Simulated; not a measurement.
Single-point calculation, with input and output: EuGaCu (part 1 of 3)

EuGaCu (C2/m, 6 atoms in the cell), computed with DFT r2SCAN, scalar-relativistic, plane waves, PAW, spin-polarised.

The structure derives from a Materials Project entry. Figures and captions count atoms from 1; the log counts them from 0 in places.

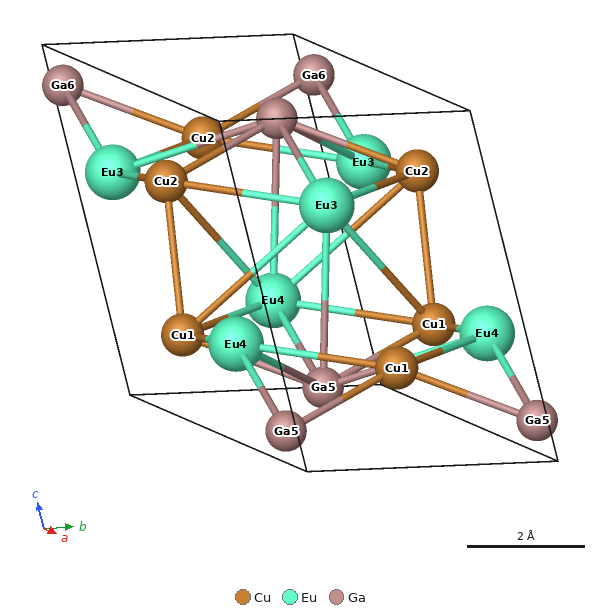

**Figure 1.** The structure (ball-and-stick view of the cell 2 times as large as that of the calculation, set on its symmetry axes, seen slightly off an axis; atoms are numbered from 1 in the order of the input). An atom can appear more than once, as a periodic image.

Input file
```yaml
crystal:
  lattice:
    - [5.11666482, -2.25495631, 0.0]
    - [5.11666482, 2.25495631, 0.0]
    - [-5.08571352, 0.0, 5.40657018]
  atoms:
    - { symbol: Cu, position: [0.43006453, 0.43006453, 0.26575086] }
    - { symbol: Cu, position: [0.56993547, 0.56993547, 0.73424914] }
    - { symbol: Eu, position: [0.24548744, 0.24548744, 0.68922282], spin: 7.0 }
    - { symbol: Eu, position: [0.75451256, 0.75451256, 0.31077718], spin: 7.0 }
    - { symbol: Ga, position: [0.93271608, 0.93271608, 0.10144398] }
    - { symbol: Ga, position: [0.06728392, 0.06728392, 0.89855602] }
basis:
  ecutwfc: 500
kpoints:
  mp_grid: { grid: [6, 6, 4] }
hamiltonian:
  xc: r2scan
scf:
  occupations: { method: gaussian, width: 0.1 }
  lower_state_search: "off"
output:
  forces: true
  stress: true
  eigenvalues: true
  populations: true
  hubbard: { sites: [{ species: Eu, l: f }] }
magnetization:
  spin_polarized: true
```

Launch command:
```bash
dft run input.yaml --threads 8 --pin off --max-ram 14336MiB --backend cpu --events-out ev --progress --plain --runs-dir out
```

The program's output
```
Eu: projections on atomic orbitals take those of the free atom [Kr 4d10] 4f7 5s2 5p6 5d0 6s2, of charge +0.00 (hamiltonian.pseudopotentials.projection_atoms); the dataset's partial waves leave at most 1.0e-3 of an orbital's norm unspanned inside its sphere
Engine: dft, x86_64-unknown-linux-gnu
Pseudopotentials: kind: paw
Pseudopotential: Cu, paw, valence charge 19, recommended cutoff 500 eV (meta_gga), Cu.paw
Pseudopotential: Eu, paw, valence charge 17, recommended cutoff 500 eV (meta_gga), Eu.paw
Pseudopotential: Ga, paw, valence charge 13, recommended cutoff 500 eV (meta_gga), Ga.paw
Functional definition: r2SCAN
  parameter k0 = 0.174
  parameter k1 = 0.065
  parameter a1 = 4.9479
  exchange = r2scan_x(k0 = k0, k1 = k1, a1 = a1)
  correlation = r2scan_c
Crystal: 6 atoms, lattice volume = 124.760 Å³
Basis set: ecut = 500 eV, 3185 PW (Γ), exchange–correlation on 180×180×240 points (64 copies of the dense FFT grid, shifted against one another)
Bands: 68, of which v1, the nominal top of the filled ones, is band 49 counted from 1 (48 counted from 0)
Symmetry: 4 space group operations
Space group: C2/m (ITA 12), of the structure as read, at distance tolerance 5.0e-5 Å
Magnetic group: BNS 12.58 (UNI 65), of the structure as read, at distance tolerance 5.0e-5 Å
k-points: 47 of 144
Non-local potential: Cu, projectors of the file, l = 0: 3, l = 1: 2, l = 2: 3, l = 3: 1
Non-local potential: Eu, projectors of the file, l = 0: 3, l = 1: 2, l = 2: 2, l = 3: 3
Non-local potential: Ga, projectors of the file, l = 0: 2, l = 1: 2, l = 2: 3, l = 3: 1
PAW form: soft (Blöchl's): semilocal exchange-correlation on the pseudo side does not see the compensation charge
PAW frozen core: Cu, regenerated for the run's functional (the file was generated under x = pbe(κ = 0.804, μ = 0.2195149727645171), c = pbe(β = 0.06672455060314922))
PAW frozen core: Eu, regenerated for the run's functional (the file was generated under x = pbe(κ = 0.804, μ = 0.2195149727645171), c = pbe(β = 0.06672455060314922))
PAW frozen core: Ga, regenerated for the run's functional (the file was generated under x = pbe(κ = 0.804, μ = 0.2195149727645171), c = pbe(β = 0.06672455060314922))
PAW one-centre angular grid: Cu, 590 points (default); XC on 160 Gauss nodes
PAW one-centre angular grid: Eu, 2702 points (default); XC on 160 Gauss nodes
PAW one-centre angular grid: Ga, 590 points (default); XC on 160 Gauss nodes
Initial density: superposition of atomic densities (chi_scale 0.1, normalization cell)
Starting moments: Σ|m| = 14 μB on 2 of 6 sites
Initial wavefunctions: pseudopotential atomic-orbital guess
Functional: x = r2scan, c = r2scan; τ floored in thin density (d = 2e-4 eV/Å³)
```

Run time: the r2SCAN single point behind this (6 atoms in its input) took 18 s (wall time) on 8 threads of AMD EPYC 9R45 (Zen 5), with a peak memory of 1.9 GiB. The host was shared with other jobs. The program was a development build.
